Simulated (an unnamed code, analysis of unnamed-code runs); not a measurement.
# Na_i (8-fold void) in NaF (Fm-3m): charge-transition levels and formation energies

Charge states of Na_i (8-fold void) in NaF (Fm-3m), set against the band edges. Model: a cell of 54 host atoms with 1 Na put in.

Program: the unnamed code. Level of theory: place-levels on PBEsol runs: charge-transition levels and formation energies with image-charge correction and potential alignment at the atomic sites; PAW set soft_1. Results are calculated unless marked as measured.

## Step 1: The starting structure

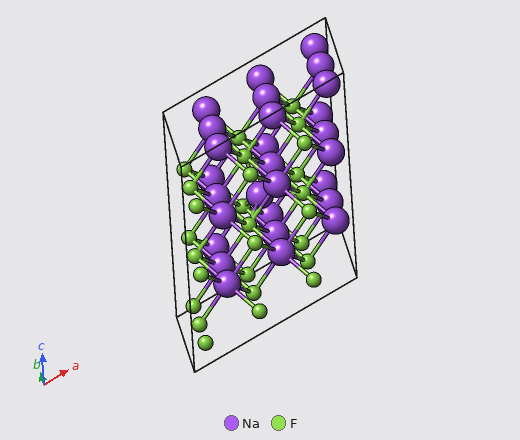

Start, viewed slightly off an axis; sodium purple, fluorine green. Bonds to atoms that aren't drawn are left out.

The cell holds 55 atoms: 28 Na and 27 F. Its edges and angles: a = 9.817 Å, b = 9.817 Å, c = 9.817 Å, α = 60.0°, β = 60.0°, γ = 60.0°. It derives from NaF (space group Fm-3m). Nearest the centre at fractional (0.250, 0.250, 0.917): Na55 at 0.00 Å, F2 at 2.00 Å, Na25 at 2.00 Å, F24 at 2.00 Å, F12 at 2.00 Å, Na7 at 2.00 Å, Na19 at 2.00 Å, Na29 at 2.00 Å.

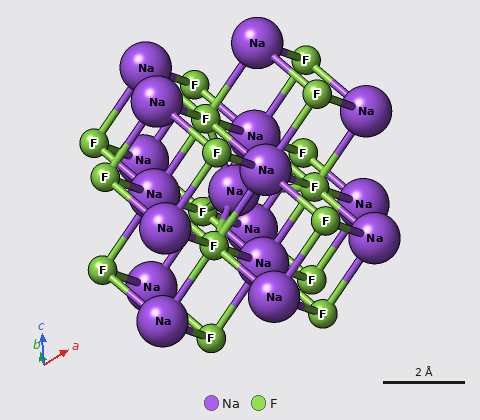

The atoms within 5 Å of the centre.

Known beforehand: the electronic dielectric constant, 1.89, and the static one, 5.29, from a response run on this crystal (DFPT, PBEsol) at that run's own cell.

The cell's shortest repeat is 9.8 Å.

## Step 2: What was run first

A transition level is the Fermi level at which two charge states cost the same, so each charge needs its own total energy, at its own relaxed structure.

Each atom starts 0.05 Å or so off its site in a random direction: a symmetric start keeps its symmetry, and would miss off-centre moves and Jahn–Teller distortions. Forces are taken at the zone centre alone. The cell holds 1 electron more than the neutral one, with a uniform background that keeps it neutral on the whole.

The sampling was tested on the host first: at the k-points planned (1x1x1 Gamma-centred) its energy lies 0.003 eV an atom from the dense-mesh value, under the bound of 0.02 eV set for this test; that bounds the host's error, not the defect's.

One state's input; the others differ in charge, spin, start and seed, and in occupations where the table says so.

File qm1.relax_smeared/input.yaml:

```yaml
crystal:
  lattice:
    - [0.0, 6.94172331, 6.94172331]
    - [6.94172331, 0.0, 6.94172331]
    - [6.94172331, 6.94172331, 0.0]
  atoms:
    - { symbol: Na, position: [0.0, 0.0, 0.0] }
    - { symbol: F, position: [0.16666667, 0.16666667, 0.16666667] }
    - { symbol: Na, position: [0.0, 0.0, 0.33333333] }
[... 2 atom lines left out ...]
    - { symbol: F, position: [0.16666667, 0.16666667, 0.83333333] }
    - { symbol: Na, position: [0.0, 0.33333333, 0.0] }
    - { symbol: F, position: [0.16666667, 0.5, 0.16666667] }
    - { symbol: Na, position: [0.0, 0.33333333, 0.33333333] }
[... 2 atom lines left out ...]
    - { symbol: F, position: [0.16666667, 0.5, 0.83333333] }
    - { symbol: Na, position: [0.0, 0.66666667, 0.0] }
[... 5 atom lines left out ...]
    - { symbol: Na, position: [0.33333333, 0.0, 0.0] }
    - { symbol: F, position: [0.5, 0.16666667, 0.16666667] }
    - { symbol: Na, position: [0.33333333, 0.0, 0.33333333] }
[... 2 atom lines left out ...]
    - { symbol: F, position: [0.5, 0.16666667, 0.83333333] }
    - { symbol: Na, position: [0.33333333, 0.33333333, 0.0] }
[... 3 atom lines left out ...]
    - { symbol: Na, position: [0.33333333, 0.33333333, 0.66666667] }
    - { symbol: F, position: [0.5, 0.5, 0.83333333] }
[... 1 atom line left out ...]
    - { symbol: F, position: [0.5, 0.83333333, 0.16666667] }
[... 2 atom lines left out ...]
    - { symbol: Na, position: [0.33333333, 0.66666667, 0.66666667] }
[... 1 atom line left out ...]
    - { symbol: Na, position: [0.66666667, 0.0, 0.0] }
[... 6 atom lines left out ...]
    - { symbol: F, position: [0.83333333, 0.5, 0.16666667] }
[... 10 atom lines left out ...]
    - { symbol: Na, position: [0.25, 0.25, 0.916667] }
  host:
    repeats: [3, 3, 3]
    atoms:
      - { symbol: Na, position: [0.0, 0.0, 0.0] }
      - { symbol: F, position: [0.5, 0.5, 0.5] }
total_charge: -1
basis:
  ecutwfc: 420
  xc_grid: 2
hamiltonian:
  xc: pbesol
  pseudopotentials: { kind: paw, paw: { folder: soft_1 }, xc_functional: pbe }
kpoints:
  mp_grid: { grid: [1, 1, 1] }
scf:
  occupations: { method: fermi_dirac, width: 0.01 }
  max_iter: 100
output:
  forces: true
  charged_corrections:
    epsilon: 1.89
    static_epsilon: 5.29
    defect_position: [0.25, 0.25, 0.916667]
relax:
  f_tol: 0.01
  max_steps: 80
  random_displacement: { amplitude: 0.05, seed: 7741 }
checkpoint:
  write: "../qm1.relax_smeared.run"
  compress: false
  write_wavefunctions: true
  write_every: 100000
```

Command:

```bash
$ dft run input.yaml --threads 4 --pin off --max-ram 11304MiB --backend cpu --events-out ev --progress --plain --runs-dir out
```

The run of this state that the levels use, under PBEsol:

File qm1.point/input.yaml:

```yaml
crystal:
  checkpoint: "../qm1.relax_smeared.run"
  host: checkpoint
total_charge: -1
basis:
  ecutwfc: 420
  xc_grid: 2
hamiltonian:
  xc: pbesol
  pseudopotentials: { kind: paw, paw: { folder: soft_1 }, xc_functional: pbe }
kpoints:
  mp_grid: { grid: [1, 1, 1] }
scf:
  occupations: { method: fermi_dirac, width: 0.01 }
  max_iter: 100
output:
  forces: true
  eigenvalues: true
  charged_corrections:
    epsilon: 1.89
    static_epsilon: 5.29
    defect_position: [0.25, 0.25, 0.916667]
  eigenstates: { localisation: true }
  populations: true
  band_densities: [{ bands: [v1, v1] }, { bands: [c1, c1] }]
  write_density: true
  write_potential: true
  volumetric_format: npy
  elf: true
checkpoint:
  read: "../qm1.relax_smeared.run"
  write: "../qm1.point.run"
  compress: false
  write_wavefunctions: false
  write_every: 100000
```

Relaxations under PBEsol at the zone centre alone; times on 4 threads of Arm Neoverse V1, shared host:

| charge | moment (μB) | occupations | outcome | steps | largest displacement against the far atoms (Å) | time |
| --- | --- | --- | --- | --- | --- | --- |
| −1 | 0 | fermi-dirac | converged | 5 | 0.41 | 19 s |
| 0 | 1 | fermi-dirac | converged | 5 | 0.40 | 39 s |

Single points under PBEsol at the zone centre alone; times on 4 threads of Arm Neoverse V1, shared host:

| charge | moment (μB) | occupations | outcome | time |
| --- | --- | --- | --- | --- |
| −1 | 0 | fermi-dirac | converged | 3.8 s |
| 0 | 1 | fermi-dirac | converged | 12 s |

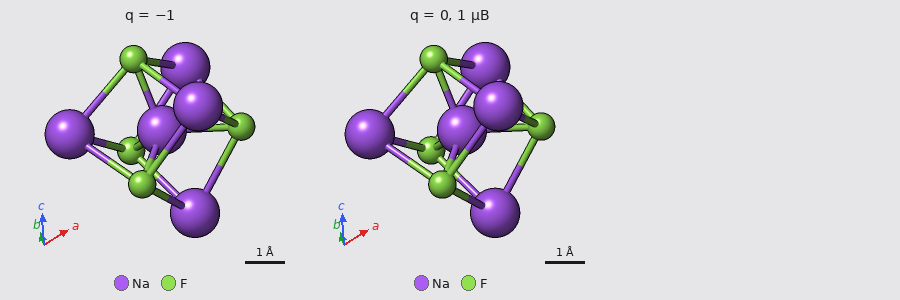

The structures near the centre after relaxation with PBEsol, by charge.

Distances (Å) from Na55 to the nearest atoms after relaxation with PBEsol:

| charge | moment (μB) | 1. | 2. | 3. | 4. | 5. | 6. |
| --- | --- | --- | --- | --- | --- | --- | --- |
| −1 | 0 | F 2.07 | F 2.07 | F 2.07 | F 2.07 | Na 2.41 | Na 2.41 |
| 0 | 1 | F 2.06 | F 2.06 | F 2.06 | F 2.06 | Na 2.40 | Na 2.40 |

## Step 3: Placing the levels, PBEsol

A charged cell interacts with its images and the background, and its potential has another zero than the host's. place-levels removes the first by a point-charge model, screened by the static dielectric constant since the ions have relaxed around the charge, and the second by comparing potentials at atoms far from the defect.

The host is a run of the defect-free crystal in the same cutoffs, grids and k-points, so that basis and sampling errors cancel in part in the differences. The host is run in a cell of 2 atoms on a matching mesh. Its band edges are searched through the zone by a band path, so the gap is smaller than, or equal to, that on the mesh. Chemical potentials are energies per atom of Na (bcc), run with the same functional and cutoff.

File levels.point.yaml:

```yaml
host:
  run: host.point.run
states: [qm1.point.run, q0_M1.point.run]
geometry_from:
  qm1.point.run: qm1.relax_smeared.run
  q0_M1.point.run: q0_M1.relax_smeared.run
chemical_potentials:
  Na:
    energy: -1475.868459
    dataset: <sha256 of the dataset>
epsilon: 1.89
static_epsilon: 5.29
vertical:
  - { from: qm1.point.run, to: qm1.point_neutral.run }
```

Command:

```bash
$ dft place-levels levels.point.yaml -- --threads 4 --pin off --max-ram 11304MiB
```

Numbers of over 12 decimals in the logs are rounded to 6 here.

What it wrote:

```text
[... repeated set-up lines and file paths are left out, and long positions are rounded to six places ...]
(0/-1) 6.242 eV above the valence edge, in the conduction band
formation energy of charge 0: +3.180 eV with the Fermi level at the valence edge
formation energy of charge -1: +9.422 eV with the Fermi level at the valence edge
vertical -1 to 0: no energy, since no alignment is typed
  the change from vertical[0].from (qm1.point.run) to vertical[0].to (qm1.point_neutral.run): by its potential at epsilon 1.89 it stands at 0.284 0.285 0.950, with an rms radius of about 4.9 Å (2.8 2.8 2.8 Å across the planes of the cell's vectors); [...]
  edges by pbesol, gap 6.195 eV; the host is sampled to repeats of 9.82 Å
  the defect's cells are sampled to repeats of 9.82 Å, like sampling
  charge 0: +0.000 eV for its dipole among its images, +0.000 omitted
  charge -1: -62996.4355 eV with its correction of +0.002 eV, at epsilon 5.29, aligned at sites: +0.4476 eV, mean over 22 atomic sites at or beyond 4.91 Å from the defect at [0.2500, 0.2500, 0.9167], with +0.000000 for the charge's moments and without [...]
  of states[1] (q0_M1.point.run): its only k-point is the zone centre, where a defect's energies can be off by tenths of an eV or more: see "From the zone centre to a mesh" in the quickstart; [...]
  of states[0] (qm1.point.run): it parts from the run at its places by a charge that spreads by about 2.8 Å along one vector (1.4 Å or more is wide), by its potential at epsilon 1.89, taken for that of held ions (one typed too small widens it), where the cell [...]
  of vertical[0].from (qm1.point.run): its only k-point is the zone centre, where a defect's energies can be off by tenths of an eV or more: see "From the zone centre to a mesh" in the quickstart; [...]
  of vertical[0].to (qm1.point_neutral.run): its only k-point is the zone centre, where a defect's energies can be off by tenths of an eV or more: see "From the zone centre to a mesh" in the quickstart; [...]
```

It took 0.19 s on 4 threads of Arm Neoverse V1, shared host.

Levels between the charges placed, in eV above the valence top:

|  | gap (eV) | (0/−1) |
| --- | --- | --- |
| PBEsol | 6.20 | 6.24 |

Corrections by state:

| charge | moment (μB) | image terms and alignment (eV) | band filling (eV) | ε used | over the lowest of its charge, as the program ranks them, band filling apart (eV) |
| --- | --- | --- | --- | --- | --- |
| 0 | 1.0 | 0.000 | - | - | 0.000 |
| −1 | 0.0 | 0.002 | - | 5.29 | 0.000 |

The charged structures listed were also run neutral, and place-levels reads from each pair, by the potential or the spins, how wide the charge is by which they differ; that can be the carrier of either run.

| charge | rms radius (Å) | spread where it is widest against the cell (Å) | wide from (Å) | reading |
| --- | --- | --- | --- | --- |
| −1 | 4.9 | 2.85 | 1.39 | wide |

The neutral runs of these pairs need not share the spin of the lowest neutral state, and very wide values only mean spread over the cell.

From the program's caveats on the states, each cut to its opening words:

- charge 0 (1 μB), −1: its only k-point is the zone centre, where a defect's energies can be off by tenths of an eV or more
- charge 0 (1 μB): its alignment with the host at atomic sites is doubtful: the mean over the far sites moves by -0.1376 eV from their farther parts to their nearer, more than [...]
- charge 0 (1 μB): its displacements don't fall off away from the defect: farther atoms stand 0.022 Å off the host's places
- charge 0 (1 μB): flagged: stability check not made
- charge −1: it parts from the run at its places by a charge that spreads by about 2.8 Å along one vector (1.4 Å or more is wide), by its potential at epsilon 1.89, taken [...]
- charge −1: its alignment with the host at atomic sites is doubtful: the mean over the far sites moves by -0.1800 eV from their farther parts to their nearer, more than [...]
- charge −1: its displacements don't fall off away from the defect: farther atoms stand 0.023 Å off the host's places

The host's formation energy from the elements is -2.704 eV per atom; it sets how far the chemical potentials can move.

Formation energies (eV), F-rich (Δμ(F) = 0.00 eV, Δμ(Na) = -5.41 eV):

| charge | Fermi level at the valence top | at the conduction bottom |
| --- | --- | --- |
| 0 | 8.59 | 8.59 |
| −1 | 14.83 | 8.63 |

Formation energies (eV), Na-rich (Δμ(Na) = 0.00 eV, Δμ(F) = -5.41 eV):

| charge | Fermi level at the valence top | at the conduction bottom |
| --- | --- | --- |
| 0 | 3.18 | 3.18 |
| −1 | 9.42 | 3.23 |

The charge transition levels (eV, zero at the valence-band top of the host):

|  | conduction bottom | valence top |
| --- | --- | --- |
| Na_i (8-fold void) | 6.20 | 0.00 |

|  | level | energy (eV) |
| --- | --- | --- |
| Na_i (8-fold void) | (0/−1) | 6.24 |

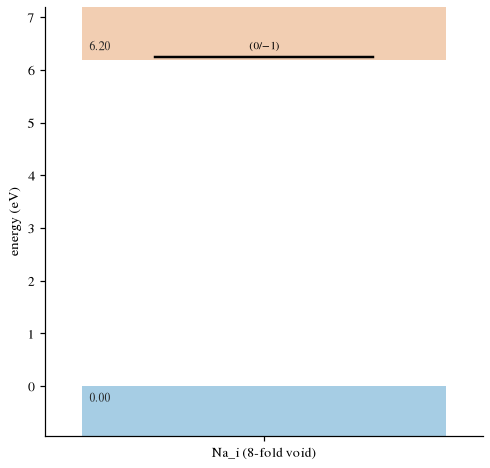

Charge transition levels. Shaded: valence and conduction bands.

## Step 4: Results

| Property | Result |
| --- | --- |
| gap of the host | 6.20 eV (PBEsol) |
| level (0/minus 1) | 6.24 eV above the valence top, past the conduction bottom |
| lowest of the charges placed, just above the valence top (0.02 eV) | 0 |
| lowest of the charges placed, just below the conduction bottom (0.02 eV) | 0 |
| lowest formation energy at mid-gap of the charges run, F-rich | 8.59 eV |
| lowest formation energy at mid-gap of the charges run, Na-rich | 3.18 eV |

In words: Of the charges placed (−1 and 0), 0 is the lowest from 0.02 eV above the valence top to 0.02 eV below the conduction bottom, a gap of 6.20 eV. (0/−1) lies 0.05 eV from a band edge, less than the doubt on such levels. Charges above 0 were not placed, so these runs say nothing of levels that involve them. States placed: 0 at 1 μB; −1 at 0 μB. Other spin states or structures, where not listed, weren't placed. The program doubts the alignment of potentials for at least one state, a sign that the cell is small. Keep in mind: sampling at the zone centre alone can move energies of charged and open-shell states by tenths of an eV or more in cells of this size; PBEsol makes the gap too small and tends to spread out bound carriers; where a gas molecule sets a chemical potential or the host's formation energy, its binding is uncorrected.

[Logs are printed without paths, hosts, clocks, repeated set-up lines and the standing remarks that a program may print on its own settings, such as how far it seeks lower states.]

[Hosts, paths, dates, database ids (printed as entryN), source tags and the programs' standing remarks are cut or masked in the printed files.]

[Where a table of states has a column of steps, it counts the stored structures, which are thinned; the runs took as many ionic steps or more.]

[A defect's name tells the site on which it was built; relaxed atoms can leave that site.]

[For some hosts the program warned that the k-mesh of the response run may be too coarse for force constants and the static dielectric constant; such warnings are not shown here.]
